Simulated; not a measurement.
# Atoms in HgS

HgS in the orthorhombic space group Pnma, with a = 7.194 Å, b = 6.344 Å and c = 4.222 Å. This is the relaxed structure, by PBEsol.

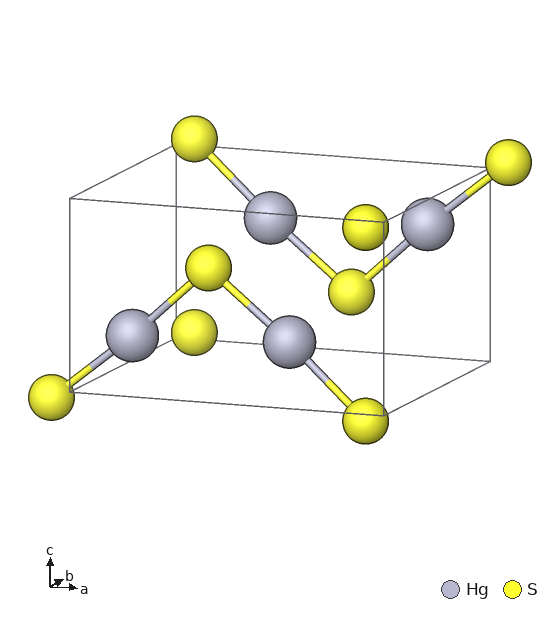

Thin lines mark the conventional cell. Atoms beyond the cell are drawn where they complete the neighbours of those inside.

**How many S atoms surround each Hg, and how are they arranged?** Two S, in a straight line, 2.37 Å away.

**And seen from S: to which atoms is it bound?** To two Hg.

**Which formula do these two numbers give?** Each Hg has 2 bonds to S and each S has 2 to Hg, so there is 2/2 = 1 S for each Hg: HgS.

Whether HgS takes this structure at room conditions isn't tested here.

Cost of the run (cell relaxation, PBEsol, HgS, 8 atoms, k-mesh 4×4×6, cutoff 420 eV): 30 s of wall time on 4 threads of Arm Neoverse V1, shared host.
